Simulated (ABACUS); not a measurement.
**Geometry relaxation, with input and output: SiC (part 1 of 2)**

SiC (F-43m, 2 atoms in the cell), computed with Kohn-Sham DFT of a periodic cell, M06-L, SG15 ONCV 1.2 PBE, no spin polarisation (ABACUS 3.10.1).

The structure derives from an entry of the Crystallography Open Database.

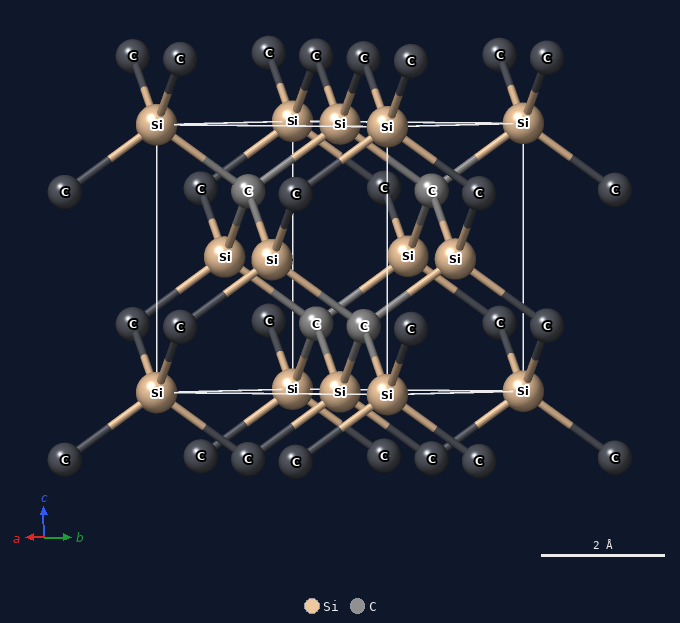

**Figure 1.** The structure as given in the input (ball-and-stick view of the cell 4 times as large as that of the calculation, set on its symmetry axes, seen at an oblique angle; neighbours outside the cell are drawn fainter).

Input file:
```python
"""Relaxation by an ASE optimiser with ABACUS as a small file-based calculator."""
import re
import subprocess
import numpy as np
from ase.calculators.calculator import Calculator, all_changes
from ase.filters import FrechetCellFilter
from ase.io import read
from ase.optimize import BFGS
from ase.stress import full_3x3_to_voigt_6_stress
from ase.units import Bohr, GPa

atoms = read("SiC.cif")
atoms = atoms[(-atoms.numbers).argsort(kind="stable")]  # ABACUS lists atoms element by element
pseudo = {'Si': 'Si_ONCV_PBE-1.2.upf', 'C': 'C_ONCV_PBE-1.2.upf'}
orbital = {}
magmoms = None
kmesh = [6, 6, 6]
params = {
    'suffix': 'SiC',
    'calculation': 'scf',
    'basis_type': 'pw',
    'pseudo_dir': './',
    'symmetry': 1,
    'dft_functional': 'MGGA_X_M06_L+MGGA_C_M06_L',
    'ecutwfc': 95,
    'pseudo_rcut': 10,
    'nspin': 1,
    'nbands': 8,
    'ks_solver': 'dav',
    'smearing_method': 'fd',
    'smearing_sigma': 0.00367493,
    'scf_thr': 1e-08,
    'scf_nmax': 100,
    'mixing_type': 'broyden',
    'mixing_beta': 0.7,
    'cal_force': 1,
    'cal_stress': 1,
    'mixing_tau': 1,
    'kpar': 4,
}


def write_input(atoms):
    symbols = atoms.get_chemical_symbols()
    elements = list(dict.fromkeys(symbols))
    lines = ["ATOMIC_SPECIES"] + [f"{e} {atoms.get_masses()[symbols.index(e)]:.4f} {pseudo[e]}" for e in elements]
    if orbital:
        lines += ["", "NUMERICAL_ORBITAL"] + [orbital[e] for e in elements]
    lines += ["", "LATTICE_CONSTANT", f"{1 / Bohr:.10f}", "", "LATTICE_VECTORS"]
    lines += [" ".join(f"{x:.10f}" for x in v) for v in atoms.cell]
    lines += ["", "ATOMIC_POSITIONS", "Direct"]
    for e in elements:
        lines += ["", e, "0.0", str(symbols.count(e))]
        for i, p in enumerate(atoms.get_scaled_positions(wrap=False)):
            if symbols[i] == e:
                mag = "" if magmoms is None else " mag " + " ".join(str(x) for x in (magmoms[i] if isinstance(magmoms[i], list) else [magmoms[i]]))
                lines.append(" ".join(f"{x:.10f}" for x in p) + " 1 1 1" + mag)
    open("STRU", "w").write("\n".join(lines) + "\n")
    open("KPT", "w").write("K_POINTS\n0\nGamma\n%d %d %d 0 0 0\n" % tuple(kmesh))
    open("INPUT", "w").write("INPUT_PARAMETERS\n" + "".join(f"{k:<20s}{v}\n" for k, v in params.items()))


class Abacus(Calculator):
    implemented_properties = ["energy", "free_energy", "forces", "stress"]

    def calculate(self, atoms=None, properties=("energy",), system_changes=all_changes):
        super().calculate(atoms, properties, system_changes)
        write_input(self.atoms)
        subprocess.run(['mpirun', '-np', '4', 'abacus'], check=True)
        log = open("OUT.SiC/running_scf.log").read()
        if "charge density convergence is achieved" not in log:
            raise RuntimeError("SCF not converged")
        rows = lambda title, n: np.array([l.split()[-3:] for l in log.split(title)[-1].split("\n")[2:2 + n]], float)
        energy = float(re.findall(r"FINAL_ETOT_IS (\S+)", log)[-1])
        stress = -rows("TOTAL-STRESS", 3) / 10 * GPa  # ABACUS prints kbar, compression positive
        self.results = dict(energy=energy, free_energy=energy, forces=rows("TOTAL-FORCE", len(self.atoms)), stress=full_3x3_to_voigt_6_stress(stress))


atoms.calc = Abacus()
opt = BFGS(FrechetCellFilter(atoms), logfile="opt.log", trajectory="relax.traj")
print("optimiser converged:", opt.run(fmax=0.03, steps=60))
```

File SiC.cif:
```
data_SiC
_cell_length_a 3.08157135
_cell_length_b 3.08157135
_cell_length_c 3.08157135
_cell_angle_alpha 60.00000000
_cell_angle_beta 60.00000000
_cell_angle_gamma 60.00000000
_space_group_name_H-M_alt 'P1'
_space_group_name_Hall 'P 1'
_space_group_IT_number 1
loop_
_space_group_symop_operation_xyz
'x,y,z'
loop_
_atom_site_label
_atom_site_type_symbol
_atom_site_symmetry_multiplicity
_atom_site_Wyckoff_symbol
_atom_site_fract_x
_atom_site_fract_y
_atom_site_fract_z
_atom_site_occupancy
Si1 Si 1 a 0.0000000000 0.0000000000 0.0000000000 1
C1 C 1 a 0.7500000000 0.7500000000 0.7500000000 1
```

File INPUT:
```
INPUT_PARAMETERS
suffix              SiC
calculation         scf
basis_type          pw
pseudo_dir          ./
symmetry            1
dft_functional      MGGA_X_M06_L+MGGA_C_M06_L
ecutwfc             95
pseudo_rcut         10
nspin               1
nbands              8
ks_solver           dav
smearing_method     fd
smearing_sigma      0.00367493
scf_thr             1e-08
scf_nmax            100
mixing_type         broyden
mixing_beta         0.7
cal_force           1
cal_stress          1
mixing_tau          1
kpar                4
```

File STRU:
```
ATOMIC_SPECIES
Si 28.0850 Si_ONCV_PBE-1.2.upf
C 12.0110 C_ONCV_PBE-1.2.upf

LATTICE_CONSTANT
1.8897261258

LATTICE_VECTORS
3.0709954100 0.0000000000 -0.0000000000
1.5354977050 2.6595600400 -0.0000000000
1.5354977050 0.8865200133 2.5074572523

ATOMIC_POSITIONS
Direct

Si
0.0
1
0.0000000000 0.0000000000 0.0000000000 1 1 1

C
0.0
1
0.7500000000 0.7500000000 0.7500000000 1 1 1
```

File KPT:
```
K_POINTS
0
Gamma
6 6 6 0 0 0
```

Run as:
```bash
OMP_NUM_THREADS=1 python run_abacus.py > log
```

The program's output:
```
ABACUS v3.10.1

               Atomic-orbital Based Ab-initio Computation at UStc

 ------------------------------------------------------------------------------------

 READING GENERAL INFORMATION
                           global_out_dir = OUT.SiC/
                           global_in_card = INPUT
                               pseudo_dir = ./
                              orbital_dir =
                                    DSIZE = 4
                                    GSIZE = 1

 READING UNITCELL INFORMATION
                                    ntype = 2
                  lattice constant (Bohr) = 1.88973
              lattice constant (Angstrom) = 1

 READING ATOM TYPE 1
                               atom label = Si
                      L=0, number of zeta = 1
                      L=1, number of zeta = 1
                      L=2, number of zeta = 1
             number of atom for this type = 1

 READING ATOM TYPE 2
                               atom label = C
                      L=0, number of zeta = 1
                      L=1, number of zeta = 1
                      L=2, number of zeta = 1
             number of atom for this type = 1

                        TOTAL ATOM NUMBER = 2
DIRECT COORDINATES
    atom                   x                   y                   z     mag                  vx                  vy                  vz
taud_Si1            0.0000000000        0.0000000000        0.0000000000  0.0000        0.0000000000        0.0000000000        0.0000000000
taud_C1            0.7500000000        0.7500000000        0.7500000000  0.0000        0.0000000000        0.0000000000        0.0000000000

                          Volume (Bohr^3) = 138.204
                             Volume (A^3) = 20.4796

 Lattice vectors: (Cartesian coordinate: in unit of a_0)
               +3.071                  +0                  -0
              +1.5355            +2.65956                  -0
              +1.5355            +0.88652            +2.50746
 Reciprocal vectors: (Cartesian coordinate: in unit of 2 pi/a_0)
            +0.325627           -0.188001           -0.132937
                   -0           +0.376002           -0.132937
                   +0                  -0            +0.39881
 The esolver type has been set to : ksdft_pw

                PAO radial cut off (Bohr) = 10

 Read in pseudopotential file is Si_ONCV_PBE-1.2.upf
                     pseudopotential type = NC
          exchange-correlation functional = PBE
                 nonlocal core correction = 0
                        valence electrons = 4
                                     lmax = 1
                           number of zeta = 0
                     number of projectors = 4
                           L of projector = 0
                           L of projector = 0
                           L of projector = 1
                           L of projector = 1
 XC functional updated to : MGGA_X_M06_L+MGGA_C_M06_L
          exchange-correlation functional = MGGA_X_M06_L+MGGA_C_M06_L
                PAO radial cut off (Bohr) = 10

 Read in pseudopotential file is C_ONCV_PBE-1.2.upf
                     pseudopotential type = NC
          exchange-correlation functional = PBE
                 nonlocal core correction = 0
                        valence electrons = 4
                                     lmax = 1
                           number of zeta = 0
                     number of projectors = 4
                           L of projector = 0
                           L of projector = 0
                           L of projector = 1
                           L of projector = 1
 XC functional updated to : MGGA_X_M06_L+MGGA_C_M06_L
          exchange-correlation functional = MGGA_X_M06_L+MGGA_C_M06_L
     initial pseudo atomic orbital number = 0

 SETUP THE ELECTRONS NUMBER
            electron number of element Si = 4
      total electron number of element Si = 4
             electron number of element C = 4
       total electron number of element C = 4
            AUTOSET number of electrons:  = 8
                           occupied bands = 4
                                   NBANDS = 8
                                   NLOCAL = 18

 SETUP THE PLANE WAVE BASIS
 energy cutoff for charge/potential (unit:Ry) = 380
            fft grid for charge/potential = [ 40, 40, 40 ]
                        fft grid division = [ 1, 1, 1 ]
        big fft grid for charge/potential = [ 40, 40, 40 ]
                                     nbxx = 64000
                                     nrxx = 64000

 SETUP PLANE WAVES FOR CHARGE/POTENTIAL
                    number of plane waves = 17261
                         number of sticks = 877

 PARALLEL PW FOR CHARGE/POTENTIAL
     PROC   COLUMNS(POT)             PW
        1            877          17261
 --------------- sum -------------------
        1            877          17261
                            number of |g| = 218
                                  max |g| = 34.3547
                                  min |g| = 0

----------- Double Check Mixing Parameters Begin ------------
mixing_type: broyden
mixing_beta: 0.7
mixing_gg0: 1
mixing_gg0_min: 0.1
mixing_ndim: 8
----------- Double Check Mixing Parameters End ------------

 LATTICE VECTORS: (CARTESIAN COORDINATE: IN UNIT OF A0)
               +3.071                  +0                  -0
              +1.5355            +2.65956                  -0
              +1.5355            +0.88652            +2.50746
                       right hand lattice = 1
                                   NORM_A = 3.071
                                   NORM_B = 3.071
                                   NORM_C = 3.071
                           ALPHA (DEGREE) = 60
                           BETA  (DEGREE) = 60
                           GAMMA (DEGREE) = 60

 The lattice vectors have been changed (STRU_SIMPLE.cif)

(for optimal symmetric configuration:)
                             BRAVAIS TYPE = 3
                     BRAVAIS LATTICE NAME = 03. Cubic F (face-centered)
                                    ibrav = 3
                                    IBRAV = 3
                                  BRAVAIS = FACE CENTERED CUBIC
                       LATTICE CONSTANT A = 4.34304
Original cell was already a primitive cell.
                        ROTATION MATRICES = 48
              PURE POINT GROUP OPERATIONS = 24
                   SPACE GROUP OPERATIONS = 24
                                       C2 = 3
                                       C3 = 8
                                       C4 = 0
                                       C6 = 0
                                       S1 = 6
                                       S3 = 0
                                       S4 = 6
                                       S6 = 0
                              POINT GROUP = T_d
                                       C2 = 3
                                       C3 = 8
                                       C4 = 0
                                       C6 = 0
                                       S1 = 6
                                       S3 = 0
                                       S4 = 6
                                       S6 = 0
               POINT GROUP IN SPACE GROUP = T_d

 SETUP K-POINTS
                                    nspin = 1
                   Input type of k points = Monkhorst-Pack(Gamma)
                                   nkstot = 216
                       right hand lattice = 1
(for reciprocal lattice: )
                             BRAVAIS TYPE = 2
                     BRAVAIS LATTICE NAME = 02. Cubic I (body-centered)
                                    ibrav = 2
                       right hand lattice = 1
(for k-lattice: )
                             BRAVAIS TYPE = 2
                     BRAVAIS LATTICE NAME = 02. Cubic I (body-centered)
                                    ibrav = 2
                       right hand lattice = 1
                        ROTATION MATRICES = 48
                               nkstot_ibz = 16
K-POINTS REDUCTION ACCORDING TO SYMMETRY
     IBZ    DIRECT_X    DIRECT_Y    DIRECT_Z  WEIGHT  ibz2bz
       1  0.00000000  0.00000000  0.00000000  0.0046       0
       2  0.16666667  0.16666667  0.16666667  0.0370       1
       3  0.33333333  0.33333333  0.33333333  0.0370       2
       4  0.50000000  0.50000000  0.50000000  0.0185       3
       5  0.16666667  0.16666667  0.00000000  0.0278       7
       6  0.33333333  0.33333333  0.16666667  0.1111       8
       7  0.50000000  0.50000000  0.33333333  0.1111       9
       8  0.50000000  0.33333333  0.33333333  0.1111      10
       9  0.33333333  0.16666667  0.16666667  0.0556      11
      10  0.33333333  0.33333333  0.00000000  0.0278      14
      11  0.50000000  0.50000000  0.16666667  0.1111      15
      12 -0.33333333  0.33333333  0.33333333  0.0556      16
      13  0.50000000  0.50000000  0.00000000  0.0139      21
      14  0.50000000  0.33333333  0.16666667  0.1111      51
      15  0.50000000  0.33333333 -0.33333333  0.1111      52
      16  0.50000000  0.33333333 -0.16666667  0.0556      58

                               nkstot now = 16
[... K-POINTS DIRECT COORDINATES: 16 rows ...]

           k-point number in this process = 4
       minimum distributed K point number = 4
[... stars of the k points ...]

[... K-POINTS CARTESIAN COORDINATES: 4 rows ...]

[... K-POINTS DIRECT COORDINATES: 4 rows ...]

 SETUP PLANE WAVES FOR WAVE FUNCTIONS
     energy cutoff for wavefunc (unit:Ry) = 95
              fft grid for wave functions = [ 40, 40, 40 ]
                    number of plane waves = 2685
                         number of sticks = 253

 PARALLEL PW FOR WAVE FUNCTIONS
     PROC   COLUMNS(POT)             PW
        1            253           2685
 --------------- sum -------------------
        1            253           2685

 SETUP NONLOCAL PSEUDOPOTENTIALS IN PLANE WAVE BASIS
 Si non-local projectors:
 projector 1 L=0
 projector 2 L=0
 projector 3 L=1
 projector 4 L=1
 C non-local projectors:
 projector 1 L=0
 projector 2 L=0
 projector 3 L=1
 projector 4 L=1
      TOTAL NUMBER OF NONLOCAL PROJECTORS = 16

 Init Non-Local PseudoPotential table :
 Init Non-Local-Pseudopotential done.

                                     npwx = 2151

 -------------------------------------------
 SELF-CONSISTENT
```
